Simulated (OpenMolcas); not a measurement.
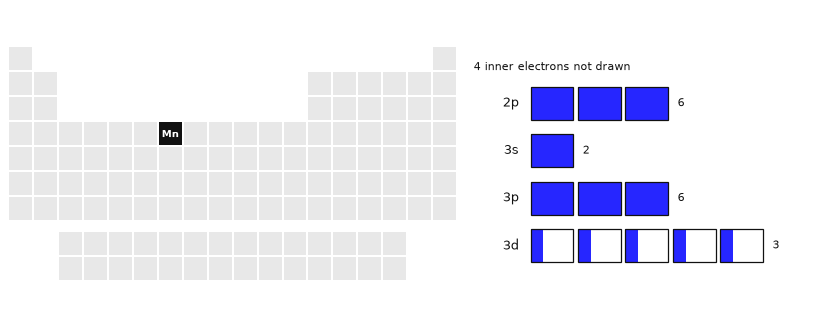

Fig. 1: Left, the place of manganese in the periodic table; right, the outer shells of the leading configuration of the lowest level: a box for each of the 2l + 1 orbitals, shaded by the share of the shell that is filled, with the electron count at the right.

# Multiconfigurational calculation, with input and output: Mn⁴⁺

System: Mn⁴⁺, among 6 point charges of −1 e at 2.06 Å, trigonal antiprism (D3d), axial distortion 1.22, whose field is part of the energies.
Method: state-averaged SS-CASPT2, IPEA shift 0.25, imaginary shift 0.1 hartree, closed shells 3s 3p correlated, active space 3 electrons in the shell 3d, basis ANO-RCC-VDZP, DKH2 scalar Hamiltonian, spin-orbit coupling by RASSI with atomic mean-field integrals (OpenMolcas).

The input:
```
&GATEWAY
Coord
1

Mn 0.0 0.0 0.0
Basis=ANO-RCC-VDZP
Group=XYZ
NoMove
AngMom=0.0 0.0 0.0
AMFI
XField
3 Angstrom 0
0.000000 1.893099 0.812266 -1.000000
1.639472 -0.946550 0.812266 -1.000000
1.639472 0.946550 -0.812266 -1.000000
&SEWARD
&RASSCF
FileOrb=start.orb
Symmetry=1
Spin=4
nActEl=3 0 0
Inactive=3 6
Ras2=5 0
CIRoot=10 10 1
SDav=10
CIMx=300
Iter=120 100
PrWF=0.3
OrbListing=Nothing
MaxOrb=0
>>> COPY $Project.JobIph JOB001
&RASSCF
FileOrb=start.orb
Symmetry=1
Spin=2
nActEl=3 0 0
Inactive=3 6
Ras2=5 0
CIRoot=40 40 1
SDav=40
CIMx=300
Iter=120 100
PrWF=0.3
OrbListing=Nothing
MaxOrb=0
>>> COPY $Project.JobIph JOB002
&RASSI
NrOfJobIphs=2 10 40
1 2 3 4 5 6 7 8 9 10
1 2 3 4 5 6 7 8 9 10 11 12 13 14 15 16 17 18 19 20 21 22 23 24 25 26 27
28 29 30 31 32 33 34 35 36 37 38 39 40
IphNames
JOB001
JOB002
EJob
SpinOrbit
DIPRint=1.0
SOCoupling=1000.0
Subsets=2
Property=9
'ANGMOM' 1 'ANGMOM' 2 'ANGMOM' 3 'MLTPL  1' 1 'MLTPL  1' 2 'MLTPL  1' 3
'AMFI' 1 'AMFI' 2 'AMFI' 3
SOProperty=3
'ANGMOM' 1 'ANGMOM' 2 'ANGMOM' 3
>>> COPY JOB001 $Project.JobIph
&CASPT2
Multistate=10 1 2 3 4 5 6 7 8 9 10
NoMult
Frozen=2 3
IPEA=0.25
Imaginary=0.1
MaxIter=60
WThr=0.0 0.3 0.05
PrWF=0.5
NoMix
>>> COPY JOB002 $Project.JobIph
&CASPT2
Multistate=40 1 2 3 4 5 6 7 8 9 10 11 12 13 14 15 16 17 18 19 20 21 22
23 24 25 26 27 28 29 30 31 32 33 34 35 36 37 38 39 40
NoMult
Frozen=2 3
IPEA=0.25
Imaginary=0.1
MaxIter=60
WThr=0.0 0.3 0.05
PrWF=0.5
NoMix
```

The file start.orb holds starting orbitals from an earlier step. A driver script formed the levels outside the program, from RASSI's spin-orbit matrix and the CASPT2 energies (for multi-state variants, the effective Hamiltonian), averaged over the components of each term or state. The log and the time are those of the CASPT2 step.

Hardware: 1 CPU thread, shared host.

Command:
```bash
OMP_NUM_THREADS=1 MOLCAS_MEM=1689 MOLCAS_PROJECT=a pymolcas a.inp > a.log  # once for each step of the input, in one work folder
```

Log (extracts):
```
--- CASPT2 ---
Orbital specifications:
      -----------------------

      Symmetry species                           1   2
                                                ag  au
      Frozen orbitals                            2   3
      Inactive orbitals                          1   3
      Active orbitals                            5   0
      Secondary orbitals                         7  13
      Deleted orbitals                           0   0
      Number of basis functions                 15  19
Type of calculation                        SS-CASPT2
      Fock operator                              state-specific
      IPEA shift                                 0.25
      Real shift                                 0.00
      Imaginary shift                            0.10
      The input orbitals will be transformed to quasi-canonical
Reference energy:       -1159.7254663436
      E2 (Non-variational):      -0.2285533816
      Shift correction:          -0.0000532959
      E2 (Variational):          -0.2286066776
      Total energy:           -1159.9540730211
      Residual norm:              0.0000001814
      Reference weight:           0.96760
      Contributions to the CASPT2 correlation energy
      Active & Virtual Only:         -0.0117081750
      One Inactive Excited:          -0.0999514616
      Two Inactive Excited:          -0.1168937450
Reference energy:       -1159.7230574011
      E2 (Non-variational):      -0.2308780786
      Shift correction:          -0.0000555997
      E2 (Variational):          -0.2309336783
      Total energy:           -1159.9539910793
      Residual norm:              0.0000002214
      Reference weight:           0.96684
      Contributions to the CASPT2 correlation energy
      Active & Virtual Only:         -0.0118989660
      One Inactive Excited:          -0.1010179626
      Two Inactive Excited:          -0.1179611500
::    CASPT2 Root  1     Total energy:  -1159.95407302
::    CASPT2 Root  2     Total energy:  -1159.95399108
::    CASPT2 Root  3     Total energy:  -1159.94731421
::    CASPT2 Root  4     Total energy:  -1159.94739746
::    CASPT2 Root  5     Total energy:  -1159.94581403
::    CASPT2 Root  6     Total energy:  -1159.94584904
::    CASPT2 Root  7     Total energy:  -1159.94249189
::    CASPT2 Root  8     Total energy:  -1159.88123361
::    CASPT2 Root  9     Total energy:  -1159.86332946
::    CASPT2 Root 10     Total energy:  -1159.86324756
--- CASPT2 ---
Orbital specifications:
      -----------------------

      Symmetry species                           1   2
                                                ag  au
      Frozen orbitals                            2   3
      Inactive orbitals                          1   3
      Active orbitals                            5   0
      Secondary orbitals                         7  13
      Deleted orbitals                           0   0
      Number of basis functions                 15  19
Type of calculation                        SS-CASPT2
      Fock operator                              state-specific
      IPEA shift                                 0.25
      Real shift                                 0.00
      Imaginary shift                            0.10
      The input orbitals will be transformed to quasi-canonical
Reference energy:       -1159.6289159111
      E2 (Non-variational):      -0.2384481711
      Shift correction:          -0.0000618693
      E2 (Variational):          -0.2385100404
      Total energy:           -1159.8674259515
      Residual norm:              0.0000001562
      Reference weight:           0.96503
      Contributions to the CASPT2 correlation energy
      Active & Virtual Only:         -0.0137550905
      One Inactive Excited:          -0.1052065414
      Two Inactive Excited:          -0.1194865392
Reference energy:       -1159.6289159074
      E2 (Non-variational):      -0.2385715958
      Shift correction:          -0.0000620657
      E2 (Variational):          -0.2386336615
      Total energy:           -1159.8675495689
      Residual norm:              0.0000001581
      Reference weight:           0.96498
      Contributions to the CASPT2 correlation energy
      Active & Virtual Only:         -0.0137990709
      One Inactive Excited:          -0.1052346097
      Two Inactive Excited:          -0.1195379153
::    CASPT2 Root  1     Total energy:  -1159.86742595
::    CASPT2 Root  2     Total energy:  -1159.86754957
::    CASPT2 Root  3     Total energy:  -1159.86745402
::    CASPT2 Root  4     Total energy:  -1159.86636149
::    CASPT2 Root  5     Total energy:  -1159.86638028
::    CASPT2 Root  6     Total energy:  -1159.86467002
::    CASPT2 Root  7     Total energy:  -1159.86416139
::    CASPT2 Root  8     Total energy:  -1159.86061069
::    CASPT2 Root  9     Total energy:  -1159.86062720
::    CASPT2 Root 10     Total energy:  -1159.83754908
::    CASPT2 Root 11     Total energy:  -1159.83845129
::    CASPT2 Root 12     Total energy:  -1159.83843286
::    CASPT2 Root 13     Total energy:  -1159.83740510
::    CASPT2 Root 14     Total energy:  -1159.83739613
::    CASPT2 Root 15     Total energy:  -1159.83829546
::    CASPT2 Root 16     Total energy:  -1159.83848521
::    CASPT2 Root 17     Total energy:  -1159.83218840
::    CASPT2 Root 18     Total energy:  -1159.83133853
::    CASPT2 Root 19     Total energy:  -1159.83395872
::    CASPT2 Root 20     Total energy:  -1159.83919963
::    CASPT2 Root 21     Total energy:  -1159.83917575
::    CASPT2 Root 22     Total energy:  -1159.82356036
::    CASPT2 Root 23     Total energy:  -1159.82361268
::    CASPT2 Root 24     Total energy:  -1159.81491238
::    CASPT2 Root 25     Total energy:  -1159.81491506
::    CASPT2 Root 26     Total energy:  -1159.82772747
::    CASPT2 Root 27     Total energy:  -1159.82759050
::    CASPT2 Root 28     Total energy:  -1159.82828209
::    CASPT2 Root 29     Total energy:  -1159.75754069
::    CASPT2 Root 30     Total energy:  -1159.75660439
```

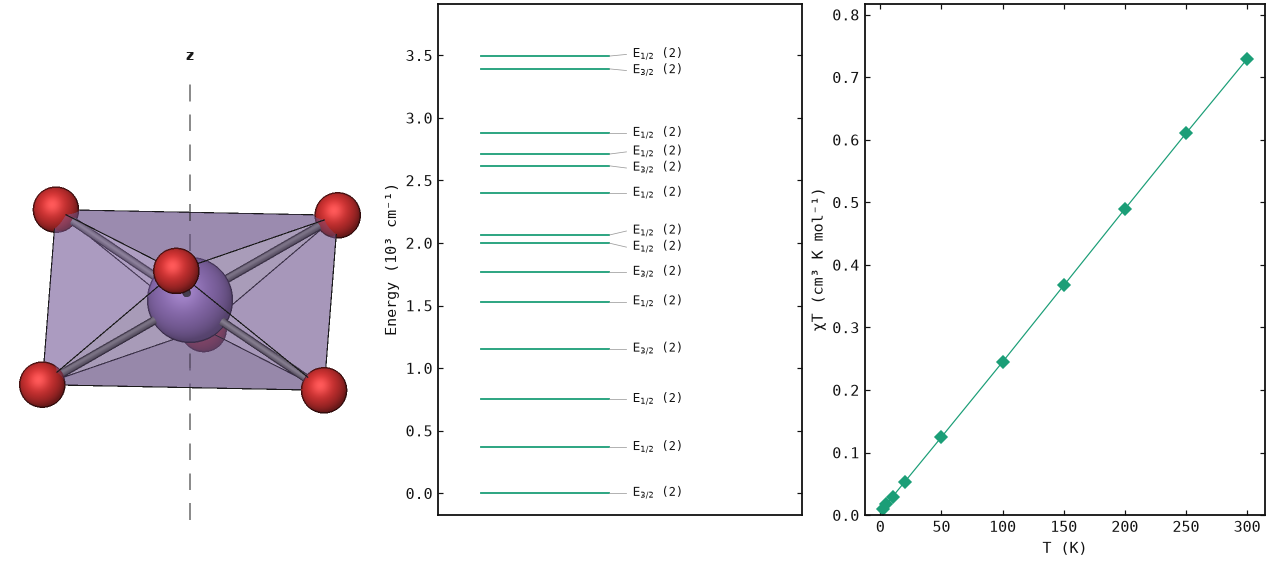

Fig. 2: Mn⁴⁺ (3d³) among 6 point charges of −1 e at 2.06 Å, arranged as: trigonal antiprism (D3d), axial distortion 1.22, with its levels and susceptibility. Labels give the representation in O, Td, D4 or D3 as the site allows (double group for half-integer spin) where it could be assigned and, in brackets, the degeneracy; spin-free states, where drawn, share the zero of the spin-orbit levels. Powder susceptibility by Van Vleck's formula. The ground level is E₃/₂, a Kramers doublet, 100 % from states of spin multiplicity 4. Its principal g values are 0.00, 0.00 and 0.42, easy-axis. The next level lies at 366 cm⁻¹ (E₁/₂). χT is 0.0104 cm³ K mol⁻¹ at 2 K and 0.729 at 300 K, an effective moment of 2.42 μB.

Summary:

- outcome: converged
- energy of the lowest spin-free term: −1159.95407 hartree
- energy of the lowest spin-orbit level: −1159.95704 hartree
- CASPT2 correlation energy: −0.2286 hartree
- largest spread among components of a term: 41.6 cm⁻¹
- lowest reference weight: 0.960
- wall time: 2.5 s

Notes:

Limits: point charges lack covalency, field too small at true ligand charges.
